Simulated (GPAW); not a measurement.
# Li3OBr (Pm-3m): G0W0 on several meshes in GPAW

Wanted: mesh dependence and cost of G0W0 for Li3OBr (Pm-3m).

Main program and level: GPAW 26.7.0; LDA and many-body steps on it, plane waves.

### 1. The structure

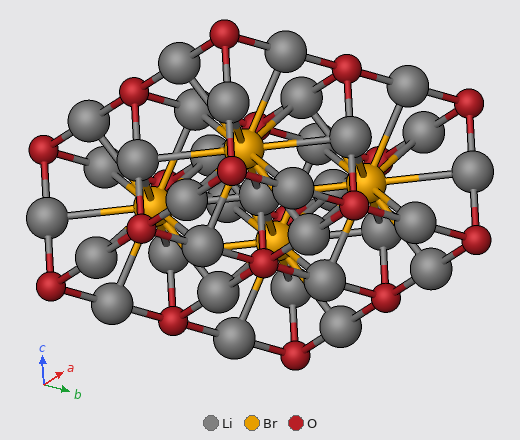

The cell as given, from a free direction (lithium grey, bromine orange, oxygen red). 2×2×1 cells are drawn. Some periodic images of atoms are drawn too.

Coordinates:

```cif
data_structure
_symmetry_space_group_name_H-M 'P 1'
_symmetry_Int_Tables_number 1
_cell_length_a 3.9486
_cell_length_b 3.9486
_cell_length_c 3.9486
_cell_angle_alpha 90.000
_cell_angle_beta 90.000
_cell_angle_gamma 90.000
_cell_volume 61.57
loop_
_atom_site_label
_atom_site_type_symbol
_atom_site_fract_x
_atom_site_fract_y
_atom_site_fract_z
_atom_site_occupancy
Li1 Li 0.50000 0.00000 0.00000 1
Li2 Li 0.00000 0.00000 0.50000 1
Li3 Li 0.00000 0.50000 0.00000 1
Br4 Br 0.50000 0.50000 0.50000 1
O5 O 0.00000 0.00000 0.00000 1
```

The cell and positions are those that the Materials Project relaxed with its own functionals (PBE, PBE+U or r2SCAN), kept fixed.

### 2. Empty states on the mesh, 4×4×4 mesh, 405 bands

This step: GPAW 26.7.0; DFT, LDA, plane waves, PAW.

The sums over transitions need many empty states on a uniform mesh; this step solves for them.

run.py

```python
import json
import numpy as np
from gpaw.mpi import world
from gpaw import GPAW

calc = GPAW('gs.gpw').fixed_density(kpts={'size': (4, 4, 4), 'gamma': True},
    parallel={'domain': 1, 'band': 1},
    txt='nscf.txt')
calc.diagonalize_full_hamiltonian(nbands=405)
calc.write('full.gpw', mode='all')
res = {}
kpts = calc.get_ibz_k_points()
res['kpts'] = kpts
res['eigenvalues'] = [calc.get_eigenvalues(kpt=k) for k in range(len(kpts))]
res['n_electrons'] = calc.get_number_of_electrons()

if world.rank == 0:
    with open('result.json', 'w') as f:
        json.dump(res, f, default=lambda x: x.tolist())
```

On the command line:

```
$ mpirun -n 4 gpaw python run.py
```

Numbers of over 12 decimals in the logs are rounded to 6 here.

Output:

```text
Diagonalizing LCAO Hamiltonian
Converting LCAO to pw mode
convergence criteria:
- Maximum integral of absolute [eigenst]ate change: 4e-08 eV^2 / valence electron
maximum number of iterations: 100

SCF iterations
|iter     |     time |      energy | eigst |  dens |
|iter:   1|  |             | +0.83 |       |
|iter:   2|  |             | -1.34 |       |
|iter:   3|  |             | -2.97 |       |
|iter:   4|  |             | -4.04 |       |
|iter:   5|  |             | -5.94 |       |
|iter:   6|  |             | -7.41c|       |
SCF steps: 6
  __  _  _
 | _ |_)|_||  |
 |__||  | ||/\| - 26.7.0

Input parameters:
  mode=PW(ecut=600.0),
  convergence={'density': 1e-06, 'bands': -3},
  gpts=array([24, 24, 24]),
  kpts=MonkhorstPack(size=(4, 4, 4), gamma=True),
  maxiter=100,
  nbands=16,
  occupations=Occupations(name='fermi-dirac', width=0.001, fixmagmom=False),
  parallel={'domain': 1, 'band': 1},
  xc=XC(name='LDA')
Matrix size: 2103x2103
# Writing to full.gpw (mode='all')
  [... matrices ...]

timing:  # [seconds]
  Total: 25.600  # ━━━━━━━━━━━━━━━━━━━━━━━━━━━━━━━━━━━━━━━━━━━━━━━━━━━━━━━━━━
```

The job ended after 29 s (4 MPI ranks of Arm Neoverse V2, shared host; peak memory 2 GiB; 1.9 min of CPU time).

Numbers from this step:

```
gap                                                           : 4.232 eV
k of the valence top                                          : 0.5, 0.5, 0
k of the conduction bottom                                    : 0.5, 0.5, 0
least direct gap                                              : 4.232 eV
k points computed                                             : 10
lowest point of the top converged band, above the valence top : 190.5615 eV
```

On this mesh the gap is 4.232 eV.

### 3. 4×4×4

Now the one-shot GW correction: screening in the RPA, then the self-energy of the levels asked for.

This step: G0W0 on LDA, plane waves, PAW.

run.py

```python
import json
import numpy as np
from gpaw.mpi import world
from gpaw.response.g0w0 import G0W0

gw = G0W0('full.gpw',
    filename='gw',
    kpts=[0, 7],
    bands=(6, 10),
    ecut=60,
    nbands=64,
    integrate_gamma='WS',
    ppa=True)
gw.calculate()
res = {mode: {k: v for k, v in r.items() if k != 'sigma_eskwn'}
       for mode, r in gw.all_results.items()}

if world.rank == 0:
    with open('result.json', 'w') as f:
        json.dump(res, f, default=lambda x: x.tolist())
```

On the command line:

```
$ mpirun -n 4 gpaw python run.py
```

Output:

```text
Using integrator: PointIntegrator
FrequencyGridDescriptor(from 0.000+0.000j to 0.000+27.211j eV, 2 points)
Nonperiodic BCs:  [False False False]
Using integrator: PointIntegrator
FrequencyGridDescriptor(from 0.000+0.000j to 0.000+27.211j eV, 2 points)
Nonperiodic BCs:  [False False False]
  ___  _ _ _
 |   || | | |
 | | || | | |
 |__ ||_____|
 |___|

BZ k-points: Symmetries present (total): 48

  [... matrices ...]
64 k-points: 4 x 4 x 4 Monkhorst-Pack grid + [1/8,1/8,1/8]
10 k-points in the irreducible part of the Brillouin zone
       k-points in crystal coordinates                weights
   0:     0.00000000    0.00000000    0.00000000          1/64
   1:     0.25000000    0.00000000    0.00000000          6/64
   2:     0.25000000    0.25000000    0.00000000         12/64
   3:     0.25000000    0.25000000    0.25000000          8/64
   4:     0.50000000    0.00000000    0.00000000          3/64
   5:     0.50000000    0.25000000    0.00000000         12/64
   6:     0.50000000    0.25000000    0.25000000         12/64
   7:     0.50000000    0.50000000    0.00000000          3/64
   8:     0.50000000    0.50000000    0.25000000          6/64
   9:     0.50000000    0.50000000    0.50000000          1/64

Distributing spins, k-points and bands (1 x 2 x 4) over 4 processes
Number of blocks: 1

Quasi particle states:
k-points (IBZ indices): [0, 7]
Band range: (6, 10)
  [... matrices ...]
Computational parameters:
Plane wave cut-off: 60 eV
Number of bands: 64
Coulomb cutoff: None
Broadening: 0.1 eV

fxc modes: GW
Kernel: RPA
Using Godby-Needs plasmon-pole approximation:
  Fitting energy: i*E0, E0 = 1.000 Hartree
Summing all q:

Calculating screened Coulomb potential
No Coulomb truncation
FrequencyGridDescriptor(from 0.000+0.000j to 0.000+27.211j eV, 2 points)
Removing empty qpoint cache files...

Calculating chi0 body with:
    Ground state adapter containing:
    Number of spins: 1
    Number of kpoints: 64
    Number of irreducible kpoints: 10
    Number of completely occupied states: 8
    Number of partially occupied states: 8
    Occupied states memory: 1.6875 M / cpu

    Linear response parametrization:
    q_c: [0.0, 0.0, 0.0]
    Number of frequency points: 2
    Planewave cutoff: 60.0
    Number of bands: 64
    Number of planewaves: 81
    Broadening (eta): 1e-06
    comm.size: 4
    kncomm.size: 4
    blockcomm.size: 1

    Memory estimate of potentially large arrays:
        chi0_wGG: 0.200226 M / cpu
Integrating chi0 body.

Symmetries of q_c:
    Direct symmetries (Uq -> q): 48
    Indirect symmetries (TUq -> q): 0
In total 48 allowed symmetries.

  [... matrices ...]
10 groups of equivalent kpoints. 84.375% reduction.

Integral kind: response function
Integrating chi0 head and wings.

Symmetries of q_c:
    Direct symmetries (Uq -> q): 48
    Indirect symmetries (TUq -> q): 0
In total 48 allowed symmetries.

  [... matrices ...]
10 groups of equivalent kpoints. 84.375% reduction.

Integral kind: response function wings

Calculating chi0 body with:
    Ground state adapter containing:
    Number of spins: 1
    Number of kpoints: 64
    Number of irreducible kpoints: 10
    Number of completely occupied states: 8
    Number of partially occupied states: 8
    Occupied states memory: 1.6875 M / cpu

    Linear response parametrization:
[... the further q-points ...]

Results:
f:      Occupation numbers
eps:     KS-eigenvalues [eV]
vxc:     KS vxc [eV]
exx:     Exact exchange [eV]
sigma:   Self-energies [eV]
dsigma:  Self-energy derivatives
Z:       Renormalization factors
qp:      QP-energies [eV]

k-point 0 (0): (0.000, 0.000, 0.000)                GW
band       f     eps     vxc     exx   sigma  dsigma       Z      qp
                                                                   GW
   6   1.000   1.675 -18.736 -23.383   3.820  -0.279   0.782   1.028
   7   1.000   1.675 -18.736 -23.385   3.821  -0.279   0.782   1.028
   8   0.000   6.562 -12.111  -7.303  -3.382  -0.192   0.839   7.758
   9   0.000   8.252  -9.269  -4.571  -3.424  -0.189   0.841   9.324

k-point 1 (7): (0.500, 0.500, 0.000)                GW
band       f     eps     vxc     exx   sigma  dsigma       Z      qp
                                                                   GW
   6   1.000   2.111 -19.511 -24.401   4.074  -0.284   0.779   1.475
   7   1.000   2.111 -19.511 -24.401   4.074  -0.284   0.779   1.475
   8   0.000   6.343  -9.517  -4.730  -3.307  -0.183   0.846   7.594
   9   0.000   8.044 -10.853  -6.024  -3.389  -0.190   0.840   9.254
```

The job ended after 15 s (4 MPI ranks; peak memory 1.1 GiB).

Numbers from this step:

```
G0W0 gap on the points computed              : 6.119 eV
least direct G0W0 gap on the computed points : 6.119 eV
Z at the valence top                         : 0.7785
Z at the conduction bottom                   : 0.8455
starting gap on the mesh                     : 4.232 eV
k of the valence top                         : 0.5, 0.5, 0
k of the conduction bottom                   : 0.5, 0.5, 0
```

The gap on the mesh goes from 4.23 eV to 6.12 eV, a correction of +1.89 eV.

### 4. Empty states on the mesh, 6×6×6 mesh, 74 bands

This step: DFT, LDA, plane waves, PAW.

run.py

```python
import json
import numpy as np
from gpaw.mpi import world
from gpaw import GPAW

calc = GPAW('gs.gpw').fixed_density(kpts={'size': (6, 6, 6), 'gamma': True},
    nbands=86,
    convergence={'bands': 74},
    txt='nscf.txt')
calc.write('full.gpw', mode='all')
res = {}
kpts = calc.get_ibz_k_points()
res['kpts'] = kpts
res['eigenvalues'] = [calc.get_eigenvalues(kpt=k) for k in range(len(kpts))]
res['n_electrons'] = calc.get_number_of_electrons()

if world.rank == 0:
    with open('result.json', 'w') as f:
        json.dump(res, f, default=lambda x: x.tolist())
```

On the command line:

```
$ mpirun -n 4 gpaw python run.py
```

Output:

```text
Diagonalizing LCAO Hamiltonian
Converting LCAO to pw mode
convergence criteria:
- Maximum integral of absolute [eigenst]ate change: 4e-08 eV^2 / valence electron
maximum number of iterations: 100

SCF iterations
|iter     |     time |      energy | eigst |  dens |
|iter:   1|  |             | +4.19 |       |
|iter:   2|  |             | +2.97 |       |
|iter:   3|  |             | +1.86 |       |
[...]
|iter:  11|  |             | -6.15 |       |
|iter:  12|  |             | -6.78 |       |
|iter:  13|  |             | -7.42c|       |
SCF steps: 13
  __  _  _
 | _ |_)|_||  |
 |__||  | ||/\| - 26.7.0

Input parameters:
  mode=PW(ecut=600.0),
  convergence={'bands': 74},
  gpts=array([24, 24, 24]),
  kpts=MonkhorstPack(size=(6, 6, 6), gamma=True),
  maxiter=100,
  nbands=86,
  occupations=Occupations(name='fermi-dirac', width=0.001, fixmagmom=False),
  parallel={},
  xc=XC(name='LDA')
# Writing to full.gpw (mode='all')
  [... matrices ...]

timing:  # [seconds]
  Total: 0.051  # ━━━━━━━━━━━━━━━━━━━━━━━━━━━━━━━━━━━━━━━━━━━━━━━━━━━━━━━━━━━
```

The job ended after 20 s (4 MPI ranks; peak memory 0.78 GiB; 79 s of CPU time).

This step gave:

| Property | Result |
| --- | --- |
| gap | 4.232 eV |
| k of the valence top | 0.5, 0.5, 0 |
| k of the conduction bottom | 0.5, 0.5, 0 |
| least direct gap | 4.232 eV |
| k points computed | 20 |
| lowest point of the top converged band, above the valence top | 52.3356 eV |

On this mesh the gap is 4.232 eV.

### 5. 6×6×6

This step: G0W0 on LDA, plane waves, PAW.

run.py

```python
import json
import numpy as np
from gpaw.mpi import world
from gpaw.response.g0w0 import G0W0

gw = G0W0('full.gpw',
    filename='gw',
    kpts=[0, 16],
    bands=(6, 10),
    ecut=60,
    nbands=64,
    integrate_gamma='WS',
    ppa=True)
gw.calculate()
res = {mode: {k: v for k, v in r.items() if k != 'sigma_eskwn'}
       for mode, r in gw.all_results.items()}

if world.rank == 0:
    with open('result.json', 'w') as f:
        json.dump(res, f, default=lambda x: x.tolist())
```

On the command line:

```
$ mpirun -n 4 gpaw python run.py
```

Output:

```text
Using integrator: PointIntegrator
FrequencyGridDescriptor(from 0.000+0.000j to 0.000+27.211j eV, 2 points)
Nonperiodic BCs:  [False False False]
Using integrator: PointIntegrator
FrequencyGridDescriptor(from 0.000+0.000j to 0.000+27.211j eV, 2 points)
Nonperiodic BCs:  [False False False]
  ___  _ _ _
 |   || | | |
 | | || | | |
 |__ ||_____|
 |___|

BZ k-points: Symmetries present (total): 48

  [... matrices ...]
216 k-points: 6 x 6 x 6 Monkhorst-Pack grid + [1/12,1/12,1/12]
20 k-points in the irreducible part of the Brillouin zone
       k-points in crystal coordinates                weights
   0:     0.00000000    0.00000000    0.00000000          1/216
   1:     0.16666667    0.00000000    0.00000000          6/216
   2:     0.16666667    0.16666667    0.00000000         12/216
[...]
9:     0.33333333    0.33333333    0.33333333          8/216
          ...
  19:     0.50000000    0.50000000    0.50000000          1/216

Distributing spins, k-points and bands (1 x 2 x 4) over 4 processes
Number of blocks: 1

Quasi particle states:
k-points (IBZ indices): [0, 16]
Band range: (6, 10)
  [... matrices ...]
Computational parameters:
Plane wave cut-off: 60 eV
Number of bands: 64
Coulomb cutoff: None
Broadening: 0.1 eV

fxc modes: GW
Kernel: RPA
Using Godby-Needs plasmon-pole approximation:
  Fitting energy: i*E0, E0 = 1.000 Hartree
Summing all q:

Calculating screened Coulomb potential
No Coulomb truncation
FrequencyGridDescriptor(from 0.000+0.000j to 0.000+27.211j eV, 2 points)
Removing empty qpoint cache files...

Calculating chi0 body with:
    Ground state adapter containing:
    Number of spins: 1
    Number of kpoints: 216
    Number of irreducible kpoints: 20
    Number of completely occupied states: 8
[...]
q_c: [1.3877787807814457e-17, 1.3877787807814457e-17, 1.3877787807814457e-17]
    Number of frequency points: 2
    Planewave cutoff: 60.0
    Number of bands: 64
    Number of planewaves: 81
    Broadening (eta): 1e-06
    comm.size: 4
    kncomm.size: 4
    blockcomm.size: 1

    Memory estimate of potentially large arrays:
        chi0_wGG: 0.200226 M / cpu
Integrating chi0 body.

Symmetries of q_c:
    Direct symmetries (Uq -> q): 48
    Indirect symmetries (TUq -> q): 0
In total 48 allowed symmetries.

  [... matrices ...]
20 groups of equivalent kpoints. 90.740741% reduction.

Integral kind: response function
Integrating chi0 head and wings.

Symmetries of q_c:
    Direct symmetries (Uq -> q): 48
    Indirect symmetries (TUq -> q): 0
In total 48 allowed symmetries.

  [... matrices ...]
20 groups of equivalent kpoints. 90.740741% reduction.

Integral kind: response function wings

Calculating chi0 body with:
    Ground state adapter containing:
    Number of spins: 1
    Number of kpoints: 216
    Number of irreducible kpoints: 20
    Number of completely occupied states: 8
    Number of partially occupied states: 8
[... the further q-points ...]

Results:
f:      Occupation numbers
eps:     KS-eigenvalues [eV]
vxc:     KS vxc [eV]
exx:     Exact exchange [eV]
sigma:   Self-energies [eV]
dsigma:  Self-energy derivatives
Z:       Renormalization factors
qp:      QP-energies [eV]

k-point 0 (0): (0.000, 0.000, 0.000)                GW
band       f     eps     vxc     exx   sigma  dsigma       Z      qp
                                                                   GW
   6   1.000   1.675 -18.736 -23.378   3.813  -0.280   0.781   1.027
   7   1.000   1.675 -18.736 -23.379   3.813  -0.280   0.781   1.027
   8   0.000   6.562 -12.111  -7.319  -3.369  -0.191   0.839   7.756
[...]
k-point 1 (16): (0.500, 0.500, 0.000)                GW
band       f     eps     vxc     exx   sigma  dsigma       Z      qp
                                                                   GW
[...]
8   0.000   6.343  -9.517  -4.743  -3.295  -0.182   0.846   7.594
   9   0.000   8.044 -10.853  -6.027  -3.385  -0.190   0.841   9.255
```

Run time: 61 s. Hardware: 4 MPI ranks; peak memory 1.5 GiB.

Numbers from this step:

| Item | Value |
| --- | --- |
| G0W0 gap on the points computed | 6.122 eV |
| least direct G0W0 gap on the computed points | 6.122 eV |
| Z at the valence top | 0.7777 |
| Z at the conduction bottom | 0.8461 |
| starting gap on the mesh | 4.232 eV |
| k of the valence top | 0.5, 0.5, 0 |
| k of the conduction bottom | 0.5, 0.5, 0 |

Against G0W0 in GPAW (4×4×4 mesh, 64 bands, screening to 60 eV, Godby-Needs plasmon pole), the gap moves by +0.003 eV.

### 6. Side by side

Times are wall times on 4 MPI ranks of Arm Neoverse V2, shared host, good to a factor of about two.

```
  run   mesh  bands  screening cutoff (eV)  DFT gap (eV)  gap on the mesh (eV)  direct (eV)  time
4×4×4  4×4×4     64                     60         4.232                 6.119        6.119  15 s
6×6×6  6×6×6     64                     60         4.232                 6.122        6.122  61 s
```

### 7. What came out

| Item | Value |
| --- | --- |
| 4×4×4 | 6.119 eV |
| 6×6×6 | 6.122 eV |
| known limits | not at the basis limit; no spin-orbit coupling; coarse k mesh |

What this shows: 6×6×6: +0.003 eV against 4×4×4. Bands and cutoff are finite, so the gap is not at the basis limit. The miss can reach some tenths of an eV and take either sign; the mesh is an error of its own. These stock PAW sets were not made for GW; the filled d or f shell of Br lies in the frozen core, which bears on start and correction. In the G0W0 runs levels were corrected at 2 k points alone, so a gap called «on the mesh» is the least over those, and an edge elsewhere would be missed. The 4×4×4 mesh is coarse for this cell, which bears on the long-range parts of exchange and screening. The many-body steps are scalar-relativistic: spin-orbit coupling is not in them.

[Paths, hosts, dates, memory and timing lines, banners, echoed tables and standing remarks are left out of the program output.]

[Logs are printed without paths, hosts, clocks, repeated set-up lines and the standing remarks that a program may print on its own settings, such as how far it seeks lower states.]

[Runs of the session that timed out or met a known fault of the program may be left out.]

[Hosts, paths, dates, database ids (printed as entryN), source tags and the programs' standing remarks are cut or masked in the printed files.]
